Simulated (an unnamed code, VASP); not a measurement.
# P: VASP beside the unnamed code, part 2 of 2

One calculation is typed for both programs; each brings its own data sets and cutoff. How far apart do they land?  The cell comes out of the VASP series on this material, whose earlier steps may have relaxed, scaled or displaced it; both programs get it as it stands.

VASP 6.6.1 and the unnamed code.

So far: The starting structure; VASP: relaxation of cell and atoms, r2SCAN with rVV10; the unnamed code: relaxation of cell and atoms, r2SCAN with rVV10.

## Step 4: Side by side

Known differences besides the PAW data sets themselves: VASP keeps PBE cores, the unnamed code makes them for the functional; both relaxations stop at a tolerance, which leaves soft axes loose, and VASP keeps its plane-wave basis; the cutoff is 500 eV in the unnamed code and 400 eV in VASP; the unnamed code adds a Pulay correction to the stress that steers its cell, VASP none. Total energies have different zeros and are not compared.

Both answers:

```csv
quantity,unnamed code,VASP,difference
volume (Å³),78.65,78.39,+0.33 %
"edge a after relaxation, in the typed setting (Å)",5.590,5.579,+0.20 %
"edge c after relaxation, in the typed setting (Å)",4.451,4.452,-0.04 %
```

The walks stopped with -0.02 GPa left in the unnamed code and -0.01 GPa in VASP; each walk ends within a tolerance, so the volume difference is uncertain by about these residues over the bulk modulus, most in soft cells.

## Step 5: VASP: band structure, HSE06

Levels along a path test the potential and the projectors away from the mesh points.

Input file INCAR:

```
SYSTEM = P
PREC = Accurate
ENCUT = 400
EDIFF = 1E-06
NELM = 100
ISMEAR = 0
SIGMA = 0.05
LREAL = .FALSE.
ALGO = Normal
LHFCALC = .TRUE.
AEXX = 0.25
GGA = PE
HFSCREEN = 0.2
LASPH = .TRUE.
NBANDS = 16
PRECFOCK = Fast
LORBIT = 11
LWAVE = .FALSE.
LCHARG = .FALSE.
KPAR = 4
```

Input file POSCAR:

```
P
1.0
    1.6519655040     -5.3287980838      0.0000000000
    1.6519655040      5.3287980838      0.0000000000
    0.0000000000      0.0000000000      4.4524799763
P
4
Direct
    0.9010063699      0.0989936301      0.0855836695
    0.5989936301      0.4010063699      0.5855836695
    0.0989936301      0.9010063699      0.9144163305
    0.4010063699      0.5989936301      0.4144163305
```

Input file KPOINTS:

```
Automatic mesh
0
Gamma
4 4 3
0 0 0
```

Input file KPOINTS_OPT:

```
Line mode
6
Line-mode
Reciprocal
  0.00000000   0.00000000   0.00000000 GAMMA
  0.27402611   0.27402611   0.00000000 X

  0.27402611   0.27402611   0.00000000 X
  0.00000000   0.50000000   0.00000000 S

  0.00000000   0.50000000   0.00000000 S
  0.00000000   0.50000000   0.50000000 R

  0.00000000   0.50000000   0.50000000 R
  0.27402611   0.27402611   0.50000000 A

  0.27402611   0.27402611   0.50000000 A
  0.00000000   0.00000000   0.50000000 Z

  0.00000000   0.00000000   0.50000000 Z
  0.00000000   0.00000000   0.00000000 GAMMA

  0.00000000   0.00000000   0.00000000 GAMMA
 -0.50000000   0.50000000   0.00000000 Y

 -0.50000000   0.50000000   0.00000000 Y
 -0.27402611   0.72597389   0.00000000 X1

 -0.27402611   0.72597389   0.00000000 X1
 -0.27402611   0.72597389   0.50000000 A1

 -0.27402611   0.72597389   0.50000000 A1
 -0.50000000   0.50000000   0.50000000 T

 -0.50000000   0.50000000   0.50000000 T
 -0.50000000   0.50000000   0.00000000 Y

  0.00000000   0.00000000   0.50000000 Z
 -0.50000000   0.50000000   0.50000000 T
```

The projector-augmented-wave data sets are P (PBE family, release 64).

The run is started by

```bash
$ mpirun -np 4 vasp_std
```

Numbers of over 12 decimals in the logs are rounded to 6 here.

The program printed:

```text
[banner, memory and clock lines left out]
running    4 mpi-ranks, on    1 nodes
[...]
LDA part: xc-table for (Slater+PW92), standard interpolation
 found WAVECAR, reading the header
 POSCAR, INCAR and KPOINTS ok, starting setup
[...]
reading WAVECAR
 the WAVECAR file was read successfully
 initial charge from wavefunction
 entering main loop
       N       E                     dE             d eps       ncg     rms          rms(c)
DAV:   1    -0.257278961998E+02   -0.25728E+02   -0.43506E-01   472   0.509E+00    0.364E-01
DAV:   2    -0.257329896287E+02   -0.50934E-02   -0.20719E-02   592   0.921E-01    0.186E-01
DAV:   3    -0.257331476698E+02   -0.15804E-03   -0.39540E-04   560   0.131E-01    0.122E-01
DAV:   4    -0.257331607642E+02   -0.13094E-04   -0.54689E-05   584   0.467E-02    0.763E-02
DAV:   5    -0.257331675856E+02   -0.68213E-05   -0.10955E-05   568   0.214E-02    0.461E-02
DAV:   6    -0.257331712459E+02   -0.36603E-05   -0.35319E-06   560   0.125E-02    0.270E-02
[...]
DAV:   8    -0.257331743060E+02   -0.10618E-05   -0.63738E-07   344   0.600E-03    0.893E-03
DAV:   9    -0.257331748651E+02   -0.55906E-06   -0.22588E-07   320   0.359E-03
   1 F= -.25733175E+02 E0= -.25733175E+02  d E =-.205207E-12
 Start KPOINTS_OPT (optional k-point list driver)
k-point batch [1-14\72]
       N       E                     dE             ncg
DAV:   1     0.663617096628E+03   -0.59665E+04      448
DAV:   2    -0.353500175883E+03   -0.10171E+04      592
DAV:   3    -0.450199649689E+03   -0.96699E+02      544
DAV:   4    -0.452004587105E+03   -0.18049E+01      568
DAV:   5    -0.452032224496E+03   -0.27637E-01      560
DAV:   6    -0.452032752650E+03   -0.52815E-03      576
DAV:   7    -0.452032766339E+03   -0.13689E-04      552
DAV:   8    -0.452032766767E+03   -0.42822E-06      448
[...]
k-point batch [71-72\72]
       N       E                     dE             ncg
DAV:   1     0.476262792480E+04   -0.79534E+03       64
DAV:   2     0.462369601648E+04   -0.13893E+03       80
DAV:   3     0.460714701751E+04   -0.16549E+02       96
DAV:   4     0.460668249955E+04   -0.46452E+00       80
DAV:   5     0.460667406270E+04   -0.84369E-02       80
DAV:   6     0.460667388644E+04   -0.17626E-03       80
DAV:   7     0.460667388173E+04   -0.47064E-05       72
DAV:   8     0.460667388158E+04   -0.14532E-06       64
```

Parts of OUTCAR (step 5):

```text
 POSITION                                       TOTAL-FORCE (eV/Angst)
 -----------------------------------------------------------------------------------
      1.65197     -4.27376      0.38106         0.000000     -0.221332     -0.010282
      1.65197     -1.05503      2.60730         0.000000      0.221332     -0.010282
      1.65197      4.27376      4.07142         0.000000      0.221332      0.010282
      1.65197      1.05503      1.84518         0.000000     -0.221332      0.010282
 -----------------------------------------------------------------------------------
    total drift:                               -0.000000     -0.000000     -0.000000

  FREE ENERGIE OF THE ION-ELECTRON SYSTEM (eV)
  ---------------------------------------------------
  free  energy   TOTEN  =       -25.7331748651 eV

  energy  without entropy=      -25.7331748651  energy(sigma->0) =      -25.73317487

[... 1 part as in an earlier step ...]

[... 2 further parts left out ...]
[key lines of the parts left out:]
E-fermi :   6.3923
```

## Step 6: unnamed code: band structure, HSE06

The same cell, functional, mesh and smearing now go to the unnamed code, which takes its cutoff from its data sets.

The cell comes out of the VASP series on this material, whose earlier steps may have relaxed, scaled or displaced it; both programs get it as it stands.

Input file input.yaml:

```yaml
crystal:
  lattice:
    - [1.651965504, -5.3287980838, 0.0]
    - [1.651965504, 5.3287980838, 0.0]
    - [0.0, 0.0, 4.4524799763]
  atoms:
    - { symbol: P, position: [0.9010063699, 0.0989936301, 0.0855836695] }
    - { symbol: P, position: [0.5989936301, 0.4010063699, 0.5855836695] }
    - { symbol: P, position: [0.0989936301, 0.9010063699, 0.9144163305] }
    - { symbol: P, position: [0.4010063699, 0.5989936301, 0.4144163305] }
hamiltonian:
  xc: { exchange: pbe, correlation: pbe, exx: { coeff: 0.25, omega: 0.2 } }
  pseudopotentials: { kind: paw }
kpoints:
  mp_grid: { grid: [4, 4, 3] }
  band_path:
    path:
      - [0.0, 0.0, 0.0]
      - [0.27403, 0.27403, 0.0]
      - [0.0, 0.5, 0.0]
      - [0.05481, 0.45481, 0.5]
      - [0.21922, 0.21922, 0.5]
      - [0.0, 0.0, 0.3]
      - [-0.2, 0.2, 0.0]
      - [-0.5, 0.5, 0.0]
      - [-0.36442, 0.63558, 0.0]
      - [-0.27403, 0.72597, 0.3]
      - [-0.45481, 0.54519, 0.5]
      - [-0.5, 0.5, 0.1]
      - [-0.5, 0.5, 0.5]
    npoints: 1
scf:
  occupations: { method: gaussian, width: 0.05 }
  n_extra_bands: 8
output:
  forces: true
  stress: true
  eigenvalues: true
  write_density: true
  write_potential: true
  elf: true
  volumetric_format: npy
```

The run is started by

```bash
$ dft run input.yaml --threads 4 --pin off --max-ram 9216MiB --backend cpu --events-out ev --progress --plain --runs-dir out
```

The program printed:

```text
[...]
P = ⅓ Tr σ = 0.4596 GPa (4.596 kbar)
--- Band table (eV; the first three rows and the last of 14) ---
  k-point 0: bands = [... 6 lower, 2.4773, 3.8960, 4.1099, 5.5652, 8.2520, 8.7290, 9.6830, 10.8566, ... 4 higher]
  k-point 1: bands = [... 6 lower, 3.1400, 3.7970, 3.8293, 6.0318, 8.9735, 9.1496, 10.3319, 11.1118, ... 4 higher]
  k-point 2: bands = [... 6 lower, 2.2140, 3.2462, 4.1296, 5.6607, 8.3001, 9.3047, 10.2512, 10.6238, ... 4 higher]
  k-point 13: bands = [... 6 lower, 3.1537, 3.8736, 5.2857, 6.1507, 8.6620, 9.1186, 9.5847, 10.5239, ... 4 higher]
[key lines of the parts left out:]
Free energy (F): -3024.369594 eV
Fermi energy:    7.422634 eV
```

Run time: 33 s. Hardware: 4 threads of Arm Neoverse V1, shared host; peak memory 0.81 GiB; 1.9 min of CPU time.

## Step 7: Differences

What differs besides the data sets and the points named for the pairs above, as far as they apply: exact exchange at q = 0 is treated differently, which shows on coarse meshes; the cutoff is 420 eV in the unnamed code and 400 eV in VASP; VASP takes a coarser grid for exact exchange (PRECFOCK = Fast). Total energies have different zeros and are not compared.

Both answers:

```csv
quantity,unnamed code,VASP,difference
gap over the path points (eV),0.465,0.488,-0.023
```

Forces (eV/Å; atoms numbered as in POSCAR):

```csv
atom,"unnamed code x, y, z","VASP x, y, z"
P1,"0.000, -0.162, -0.069","0.000, -0.221, -0.010"
P2,"0.000, 0.162, -0.069","0.000, 0.221, -0.010"
P3,"0.000, 0.162, 0.069","0.000, 0.221, 0.010"
P4,"0.000, -0.162, 0.069","0.000, -0.221, 0.010"
```

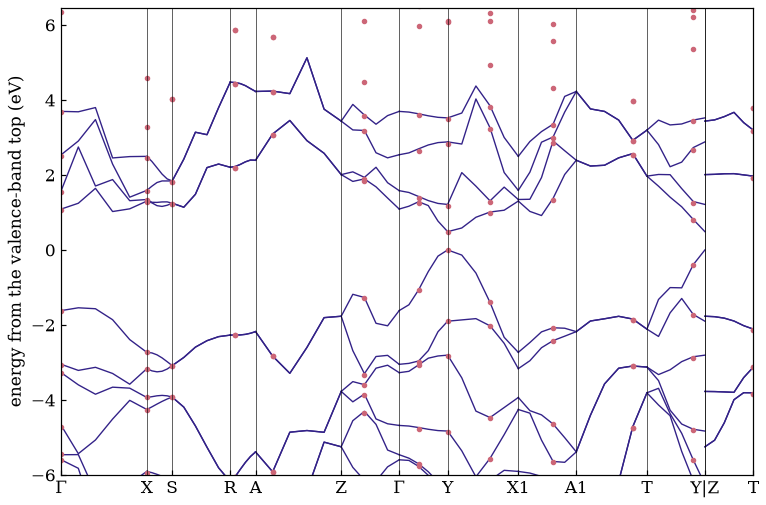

Bands from VASP (lines) and levels from the unnamed code (dots). Dots without a line are higher empty bands that the VASP plot leaves out.

Levels at points of the path, from each program's valence-band top (eV; 4 filled, then empty):

```csv
k (reciprocal lattice),unnamed code,VASP
0.000 0.000 0.000,-4.71 -3.29 -3.08 -1.62 1.06 1.54 2.49,-4.68 -3.27 -3.05 -1.62 1.09 1.58 2.54
0.274 0.274 0.000,-4.27 -3.93 -3.17 -2.73 1.27 1.32 1.56,-4.26 -3.94 -3.17 -2.73 1.30 1.34 1.59
0.000 0.500 0.000,-3.93 -3.93 -3.09 -3.09 1.21 1.21 1.81,-3.92 -3.92 -3.08 -3.08 1.25 1.25 1.84
0.055 0.455 0.500,-6.05 -6.05 -2.27 -2.27 2.19 2.19 4.43,-6.04 -6.04 -2.27 -2.27 2.23 2.23 4.46
0.219 0.219 0.500,-5.92 -5.92 -2.84 -2.84 3.06 3.06 4.20,-5.92 -5.92 -2.83 -2.83 3.09 3.09 4.24
0.000 0.000 0.300,-3.86 -3.60 -3.33 -1.27 1.85 1.89 3.16,-3.84 -3.59 -3.30 -1.27 1.89 1.94 3.19
-0.200 0.200 0.000,-4.77 -3.08 -2.99 -1.07 1.26 1.39 2.65,-4.74 -3.07 -2.96 -1.07 1.28 1.43 2.70
-0.500 0.500 0.000,-4.86 -2.84 -1.91 0.00 0.47 1.18 2.83,-4.83 -2.81 -1.90 0.00 0.49 1.21 2.88
-0.364 0.636 0.000,-5.58 -4.48 -2.02 -1.40 0.98 1.29 3.22,-5.56 -4.47 -2.02 -1.40 1.01 1.31 3.26
-0.274 0.726 0.300,-5.64 -4.66 -2.42 -2.07 1.34 2.86 2.99,-5.64 -4.64 -2.42 -2.08 1.38 2.91 3.01
```

The forces differ by 48 meV/Å r.m.s., which is 37.7 % of the r.m.s. force of 0.13 eV/Å (both taken over all components). Among the levels compared (up to four filled and three empty ones at each point), filled levels agree within 32 meV and empty ones within 52 meV.

## Step 8: What moves the difference

The difference is large enough to ask for its cause, so further runs change the set-up of one program at a time, as the table lists.

```csv
run,r.m.s. force difference (meV/Å)
as above,48
"cores kept as stored, as VASP does",41
The unnamed code's larger PAW set (cutoff 510 eV),46
norm-conserving potentials (cutoff 599 eV),51
```

Wall times of the further runs, in the table's order: the unnamed code 33 s, the unnamed code 66 s and the unnamed code 33 s, on 4 threads of Arm Neoverse V1, shared host.

## Step 9: Outcome

```json
{
 "difference in volume (relaxation of cell and atoms, r2SCAN with rVV10)": "0.33 %",
 "r.m.s. force difference (band structure, HSE06)": "48 meV/Å"
}
```

The r.m.s. force difference is 48 meV/Å (band structure, HSE06), beyond the 12 meV/Å picked in this series as the mark of a large difference. For band structure, HSE06: no further run halves the r.m.s. force difference; only the unnamed code's side was varied, and the unnamed code's runs with other potentials lie closer to each other than to VASP, which for this quantity points to VASP's side; this was not tested here. Differences of this kind measure data sets and numerical settings, not the functional's error against experiment.

[Lines on the potential files, build, host, timing and source positions are cut from VASP's logs without a mark.]

[Logs are printed without paths, hosts, clocks, repeated set-up lines and the standing remarks that a program may print on its own settings, such as how far it seeks lower states.]

[Hosts, paths, dates, database ids (printed as entryN), source tags and the programs' standing remarks are cut or masked in the printed files.]
